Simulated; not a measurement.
# RbBr: reflectivity and absorption

RbBr (space group Fm3̄m, No. 225), a = 6.854 Å. The run used PBE, from independent transitions between the bands, on a mesh of 8 × 8 × 8 k-points, with Gaussian lines of 0.17 eV full width. The curves follow from the dielectric function.

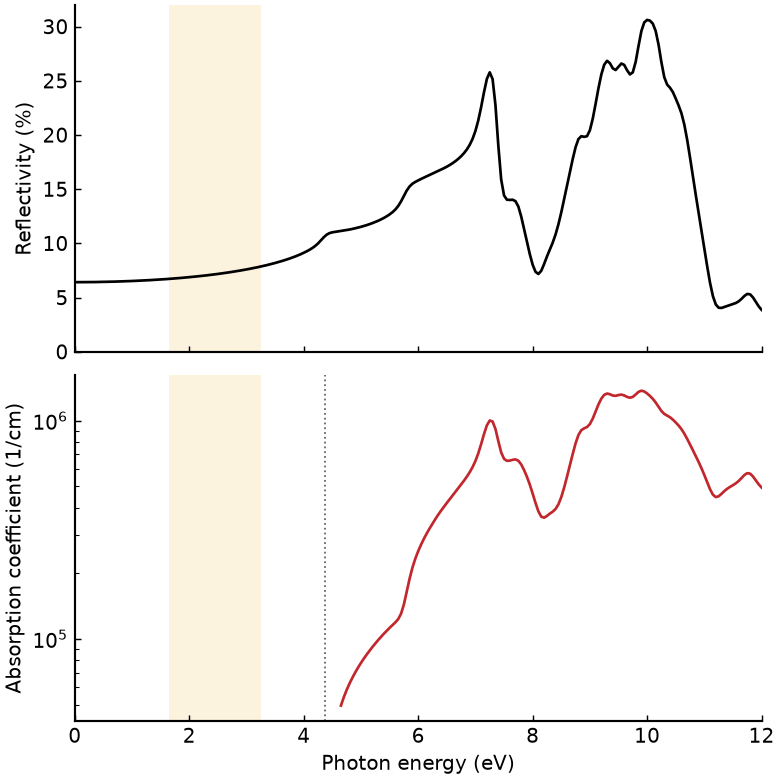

At normal incidence a surface in air reflects 6.9 % of light of 2.0 eV. In the range shown reflectivity peaks at 10.0 eV with 31 %. The dotted line marks the smallest vertical gap on the mesh, 4.36 eV. The absorption curve is drawn from 4.6 eV on, since nearer the gap the width of the lines shapes it. At 5.5 eV the coefficient is 110000 per cm, so the intensity falls to 1/e within 88.9 nm. Visible light is shaded. All of it lies below the calculated gap, so a perfect crystal would be colourless at this level.

Small bumps, above all near the onset, can be left over from the k-mesh. The attraction between electron and hole is left out; with a gap this wide it binds excitons that shape the first part of a measured spectrum. Local fields are left out too. PBE as a rule gives too small a gap, so direct absorption probably starts at a higher energy in the real crystal.

Run time: 14 s on 2 threads of Arm Neoverse V2, shared host (SCF and optical response, PBE, RbBr, 2 atoms, k-mesh 6×6×6, cutoff 420 eV, dense mesh 8×8×8).
